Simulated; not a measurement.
# Run report: Re2O2 (charge +1), molecular dynamics

- system: Re2O2, charge +1, multiplicity 2
- method: UKS BLYP/def2-SVP

The geometry comes from this level: PBE0-D4/def2-TZVP. Figures and captions count atoms from 1; the log counts them from 0 in places.

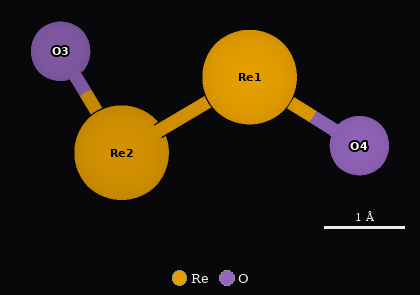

Fig. 1: The input geometry (ball-and-stick view, seen at a tilt; atoms are numbered from 1 in the order of the input). Sticks mark near contacts. Bond lengths as drawn: O–Re 1.66 Å and Re–Re 2.24 Å.

## Input
```yaml
crystal:
  periodic: [false, false, false]
  atoms:
    - {symbol: Re, position_ang: [-0.446779, -0.607123, 0.882354]}
    - {symbol: Re, position_ang: [0.956241, 0.325071, -0.592497]}
    - {symbol: O, position_ang: [0.564159, -0.376845, -2.040874]}
    - {symbol: O, position_ang: [-1.073621, 0.658898, 1.751027]}
basis:
  gaussian: {orbitals: def2-SVP}
total_charge: 1
magnetization: {spin_polarized: true, initial_magnetization: 1}
hamiltonian: {xc: {name: BLYP}}
md: {timestep: 2 fs, n_steps: 15, ensemble: nvt_nose_hoover, temperature: 300, initial_velocities: maxwell_boltzmann, seed: 130}
scf: {omitted_lower_state_checks: [starts]}
```

Run on 4 threads of Arm Neoverse V2, 23 GiB of memory available, shared host.

Launch command:
```bash
dft run in.yaml --threads 4 --pin off --events-out ev --progress --plain --max-ram 3916MiB
```

## What the program printed
```
Functional definition: BLYP
  name "BLYP"
  cite "Becke, Phys. Rev. A 38, 3098 (1988) doi:10.1103/PhysRevA.38.3098"
  cite "Lee, Yang & Parr, Phys. Rev. B 37, 785 (1988) doi:10.1103/PhysRevB.37.785"
  parameter beta = 0.0042
  parameter a = 0.04918
  parameter b = 0.132
  parameter c = 0.2533
  parameter d = 0.349
  exchange = b88_x(beta = beta)
  correlation = lyp_c(a = a, b = b, c = c, d = d)
these checks for a lower state are left out or cut short: starts
880 factors; their error is unknown
mean field evaluation 1: about -8310.8781 eV, gradient 9.0e1 eV
mean field evaluation 2: about -7847.9198 eV, gradient 2.6e2 eV
mean field evaluation 4: about -8337.0237 eV, gradient 3.8e1 eV
mean field evaluation 8: about -8342.4711 eV, gradient 6.7e0 eV
mean field evaluation 16: about -8342.5895 eV, gradient 5.9e-3 eV
mean field -8342.58948367 eV, -306.5845087146 hartree, gradient 8.1e-5 eV, S^2 0.773569; 0 other end points of the search recorded, 0 dependent functions left out
the calculation of the forces begins
reference -8342.58979623 eV, -306.5845202010 hartree; 23, 22 occupied and 69, 70 virtual orbitals, 880 factors
md step     0: t =     0.00 fs  T =   300.0 K  F+E_penalty+E_count = -8342.58948367 eV  E_kin = 0.077556 eV  conserved = -8342.51192767 eV  (40 SCF iters)
these checks for a lower state are left out or cut short: starts, cluster_reference, orbital_swaps, neighbouring_geometries, increment
880 factors; their error is unknown
mean field -8342.63766135 eV, -306.5862792118 hartree, gradient 1.4e-5 eV, S^2 0.775269; 0 other end points of the search recorded, 0 dependent functions left out
[... from here on the field's lines of each further geometry are left out, up to the last ...]
md step     1: t =     2.00 fs  T =   478.9 K  F+E_penalty+E_count = -8342.63766135 eV  E_kin = 0.123802 eV  conserved = -8342.51385243 eV  (46 SCF iters)
md step     2: t =     4.00 fs  T =   596.4 K  F+E_penalty+E_count = -8342.66912652 eV  E_kin = 0.154186 eV  conserved = -8342.51485902 eV  (45 SCF iters)
md step     3: t =     6.00 fs  T =   589.0 K  F+E_penalty+E_count = -8342.66711811 eV  E_kin = 0.152267 eV  conserved = -8342.51457544 eV  (46 SCF iters)
md step     4: t =     8.00 fs  T =   466.5 K  F+E_penalty+E_count = -8342.63456099 eV  E_kin = 0.120590 eV  conserved = -8342.51342507 eV  (47 SCF iters)
md step     5: t =    10.00 fs  T =   292.0 K  F+E_penalty+E_count = -8342.58835097 eV  E_kin = 0.075494 eV  conserved = -8342.51207427 eV  (47 SCF iters)
md step     6: t =    12.00 fs  T =   144.0 K  F+E_penalty+E_count = -8342.54919781 eV  E_kin = 0.037228 eV  conserved = -8342.51104945 eV  (47 SCF iters)
md step     7: t =    14.00 fs  T =    83.1 K  F+E_penalty+E_count = -8342.53311737 eV  E_kin = 0.021493 eV  conserved = -8342.51064300 eV  (50 SCF iters)
md step     8: t =    16.00 fs  T =   133.5 K  F+E_penalty+E_count = -8342.54649845 eV  E_kin = 0.034523 eV  conserved = -8342.51095241 eV  (50 SCF iters)
md step     9: t =    18.00 fs  T =   276.3 K  F+E_penalty+E_count = -8342.58442945 eV  E_kin = 0.071438 eV  conserved = -8342.51191181 eV  (50 SCF iters)
md step    10: t =    20.00 fs  T =   454.3 K  F+E_penalty+E_count = -8342.63188773 eV  E_kin = 0.117446 eV  conserved = -8342.51326196 eV  (48 SCF iters)
md step    11: t =    22.00 fs  T =   589.1 K  F+E_penalty+E_count = -8342.66817588 eV  E_kin = 0.152295 eV  conserved = -8342.51450283 eV  (47 SCF iters)
md step    12: t =    24.00 fs  T =   612.8 K  F+E_penalty+E_count = -8342.67508365 eV  E_kin = 0.158409 eV  conserved = -8342.51495563 eV  (45 SCF iters)
md step    13: t =    26.00 fs  T =   506.8 K  F+E_penalty+E_count = -8342.64728754 eV  E_kin = 0.131019 eV  conserved = -8342.51411811 eV  (44 SCF iters)
md step    14: t =    28.00 fs  T =   326.8 K  F+E_penalty+E_count = -8342.59926112 eV  E_kin = 0.084492 eV  conserved = -8342.51223963 eV  (45 SCF iters)
the calculation of the forces begins
reference -8342.56080219 eV, -306.5834546896 hartree; 23, 22 occupied and 69, 70 virtual orbitals, 880 factors
these checks for a lower state are left out or cut short: starts
880 factors; their error is unknown
mean field -8342.56048827 eV, -306.5834431532 hartree, gradient 2.4e-5 eV, S^2 0.775242; 0 other end points of the search recorded, 0 dependent functions left out
the calculation of the forces begins
reference -8342.56080219 eV, -306.5834546896 hartree; 23, 22 occupied and 69, 70 virtual orbitals, 880 factors
md step    15: t =    30.00 fs  T =   182.6 K  F+E_penalty+E_count = -8342.56048827 eV  E_kin = 0.047200 eV  conserved = -8342.51051814 eV  (21 SCF iters)
```

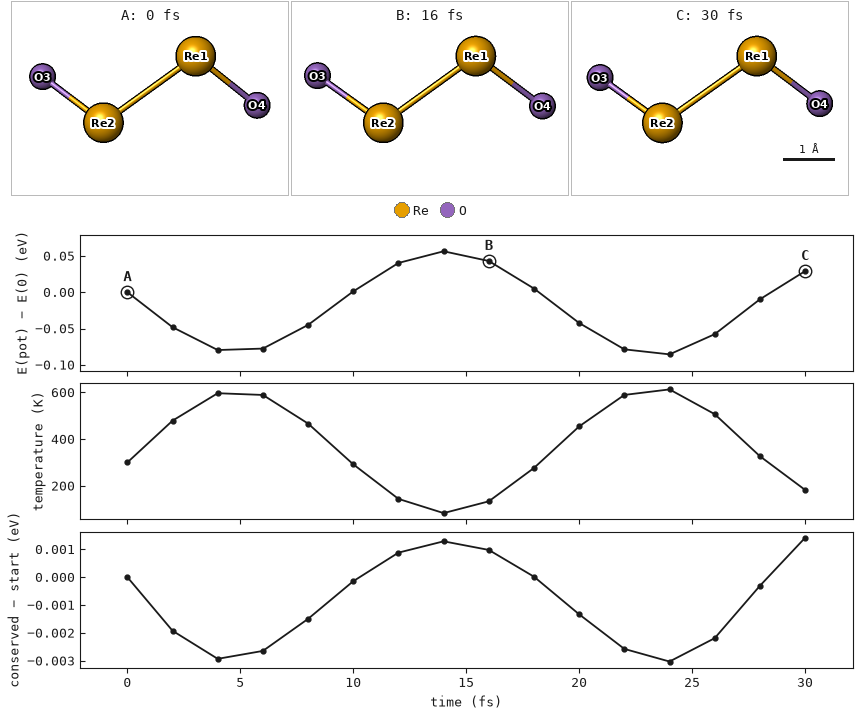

Fig. 2: Frames of the molecular dynamics (ball-and-stick, seen on its broad side) above the curves, on which the letters mark them. The trajectory kept here has 16 frames over 30 fs. The temperature starts at 300 K, ranges from 83 to 613 K and averages 385 K over the second half. The potential energy ends 0.029 eV above its first value. The conserved quantity stays within 0.0044 eV. After an unweighted best fit of the last frame on the first, the root-mean-square displacement is 0.05 Å.

```
Total energy: -8342.56080219 eV, -306.5834546896 hartree
Atom 0 at    -0.461071    -0.607635     0.896615 Å, force     0.647003    -2.761789    -1.392719 eV/Å
Atom 1 at     0.965032     0.329773    -0.610291 Å, force     0.953792     1.682361     2.111913 eV/Å
Atom 2 at     0.630992    -0.379980    -2.062636 Å, force    -0.668336    -1.248352    -2.207536 eV/Å
Atom 3 at    -1.076435     0.613261     1.813906 Å, force    -0.932459     2.327780     1.488342 eV/Å
Dipole moment:     0.300007    -0.166400     0.172960 e Å
Checks for a lower state left out: starts
```

## Trajectory as extended XYZ (Å, eV, eV/Å), 16 frames, from step=0 to step=15
```
4
Properties=species:S:1:pos:R:3:forces:R:3 step=0 time_fs=0.0 energy=-8342.58948 temperature=300.0
Re   -0.4468   -0.6071    0.8824   -0.0768  -2.4707  -0.4036
Re    0.9562    0.3251   -0.5925    1.3986   1.7722   1.2743
O     0.5642   -0.3768   -2.0409   -0.5840  -1.1072  -2.0333
O    -1.0736    0.6589    1.7510   -0.7378   1.8058   1.1626
4
Properties=species:S:1:pos:R:3:forces:R:3 step=1 time_fs=2.0 energy=-8342.63766 temperature=478.9
Re   -0.4462   -0.6071    0.8821   -0.3979  -1.7941  -0.0097
Re    0.9563    0.3247   -0.5922    1.1773   1.4809   0.6865
O     0.5673   -0.3787   -2.0546   -0.4131  -0.8122  -1.3568
O    -1.0832    0.6643    1.7642   -0.3662   1.1254   0.6800
4
Properties=species:S:1:pos:R:3:forces:R:3 step=2 time_fs=4.0 energy=-8342.66913 temperature=596.4
Re   -0.4458   -0.6074    0.8819   -0.7408  -1.0080   0.4238
Re    0.9565    0.3247   -0.5918    0.8861   1.0903  -0.0438
O     0.5694   -0.3826   -2.0716   -0.2002  -0.4396  -0.5112
O    -1.0936    0.6724    1.7790    0.0549   0.3573   0.1312
4
Properties=species:S:1:pos:R:3:forces:R:3 step=3 time_fs=6.0 energy=-8342.66712 temperature=589.0
Re   -0.4455   -0.6079    0.8818   -1.0487  -0.2564   0.8201
Re    0.9570    0.3248   -0.5914    0.5834   0.6830  -0.7727
O     0.5711   -0.3874   -2.0898    0.0110  -0.0636   0.3431
O    -1.1039    0.6814    1.7940    0.4543  -0.3631  -0.3905
4
Properties=species:S:1:pos:R:3:forces:R:3 step=4 time_fs=8.0 energy=-8342.63456 temperature=466.5
Re   -0.4454   -0.6085    0.8818   -1.2876   0.3687   1.1327
Re    0.9575    0.3251   -0.5912    0.3120   0.3197  -1.3966
O     0.5728   -0.3925   -2.1072    0.1902   0.2632   1.0884
O    -1.1131    0.6895    1.8082    0.7853  -0.9516  -0.8245
4
Properties=species:S:1:pos:R:3:forces:R:3 step=5 time_fs=10.0 energy=-8342.58835 temperature=292.0
Re   -0.4456   -0.6090    0.8821   -1.4443   0.8232   1.3428
Re    0.9581    0.3255   -0.5912    0.0969   0.0348  -1.8607
O     0.5749   -0.3969   -2.1219    0.3220   0.5123   1.6596
O    -1.1203    0.6953    1.8203    1.0255  -1.3703  -1.1418
4
Properties=species:S:1:pos:R:3:forces:R:3 step=6 time_fs=12.0 energy=-8342.54920 temperature=144.0
Re   -0.4461   -0.6093    0.8826   -1.5179   1.0927   1.4475
Re    0.9588    0.3259   -0.5917   -0.0506  -0.1562  -2.1448
O     0.5778   -0.4001   -2.1326    0.4011   0.6730   2.0302
O    -1.1252    0.6978    1.8297    1.1674  -1.6095  -1.3329
4
Properties=species:S:1:pos:R:3:forces:R:3 step=7 time_fs=14.0 energy=-8342.53312 temperature=83.1
Re   -0.4469   -0.6094    0.8835   -1.5112   1.1758   1.4486
Re    0.9594    0.3263   -0.5925   -0.1269  -0.2486  -2.2460
O     0.5817   -0.4016   -2.1384    0.4277   0.7430   2.1936
O    -1.1271    0.6964    1.8358    1.2104  -1.6701  -1.3962
4
Properties=species:S:1:pos:R:3:forces:R:3 step=8 time_fs=16.0 energy=-8342.54650 temperature=133.5
Re   -0.4480   -0.6093    0.8846   -1.4259   1.0725   1.3464
Re    0.9600    0.3266   -0.5939   -0.1321  -0.2408  -2.1650
O     0.5866   -0.4013   -2.1390    0.4031   0.7221   2.1495
O    -1.1262    0.6910    1.8386    1.1549  -1.5538  -1.3309
4
Properties=species:S:1:pos:R:3:forces:R:3 step=9 time_fs=18.0 energy=-8342.58443 temperature=276.3
Re   -0.4494   -0.6089    0.8861   -1.2612   0.7825   1.1376
Re    0.9606    0.3268   -0.5957   -0.0679  -0.1322  -1.9003
O     0.5925   -0.3993   -2.1343    0.3286   0.6095   1.8970
O    -1.1225    0.6819    1.8382    1.0005  -1.2599  -1.1344
4
Properties=species:S:1:pos:R:3:forces:R:3 step=10 time_fs=20.0 energy=-8342.63189 temperature=454.3
Re   -0.4511   -0.6084    0.8877   -1.0162   0.3089   0.8186
Re    0.9612    0.3270   -0.5978    0.0615   0.0763  -1.4501
O     0.5992   -0.3959   -2.1250    0.2059   0.4047   1.4373
O    -1.1163    0.6697    1.8350    0.7488  -0.7899  -0.8057
4
Properties=species:S:1:pos:R:3:forces:R:3 step=11 time_fs=22.0 energy=-8342.66818 temperature=589.1
Re   -0.4529   -0.6078    0.8896   -0.6957  -0.3290   0.3937
Re    0.9618    0.3273   -0.6003    0.2466   0.3769  -0.8224
O     0.6063   -0.3914   -2.1123    0.0396   0.1118   0.7833
O    -1.1084    0.6556    1.8299    0.4095  -0.1598  -0.3547
4
Properties=species:S:1:pos:R:3:forces:R:3 step=12 time_fs=24.0 energy=-8342.67508 temperature=612.8
Re   -0.4550   -0.6073    0.8915   -0.3189  -1.0780  -0.1119
Re    0.9624    0.3276   -0.6030    0.4678   0.7470  -0.0509
O     0.6136   -0.3867   -2.0978   -0.1587  -0.2515  -0.0224
O    -1.0995    0.6411    1.8239    0.0098   0.5825   0.1852
4
Properties=species:S:1:pos:R:3:forces:R:3 step=13 time_fs=26.0 energy=-8342.64729 temperature=506.8
Re   -0.4570   -0.6070    0.8933    0.0728  -1.8348  -0.6404
Re    0.9631    0.3281   -0.6056    0.6917   1.1395   0.7858
O     0.6204   -0.3826   -2.0833   -0.3665  -0.6456  -0.8895
O    -1.0906    0.6281    1.8184   -0.3979   1.3410   0.7441
4
Properties=species:S:1:pos:R:3:forces:R:3 step=14 time_fs=28.0 energy=-8342.59926 temperature=326.8
Re   -0.4591   -0.6070    0.8951    0.4168  -2.4493  -1.1009
Re    0.9640    0.3288   -0.6081    0.8708   1.4805   1.5587
O     0.6264   -0.3801   -2.0709   -0.5495  -1.0047  -1.6745
O    -1.0826    0.6183    1.8147   -0.7381   1.9736   1.2166
4
Properties=species:S:1:pos:R:3:forces:R:3 step=15 time_fs=30.0 energy=-8342.56049 temperature=182.6
Re   -0.4611   -0.6076    0.8966    0.6470  -2.7618  -1.3927
Re    0.9650    0.3298   -0.6103    0.9538   1.6824   2.1119
O     0.6310   -0.3800   -2.0626   -0.6683  -1.2484  -2.2075
O    -1.0764    0.6133    1.8139   -0.9325   2.3278   1.4883
```

## Key numbers

| quantity | value |
| --- | --- |
| outcome | finished |
| mean temperature over the second half | 385 K |
| trajectory | 15 steps, 30 fs |
| ensemble | nvt_nose_hoover |
| temperature in the input | 300 K |
| time step | 2 fs |
| potential energy (last step) | −8342.5608 eV |
| ⟨S²⟩ (last step) | 0.775 |
| SCF solution under orbital rotations (last step) | stable |
| largest force (length of the vector) (last step) | 3.160 eV/Å |
| wall time | 26 s (CPU time 97 s) |
| peak memory | 0.33 GiB |

## Notes

So short a trajectory is not equilibrated.
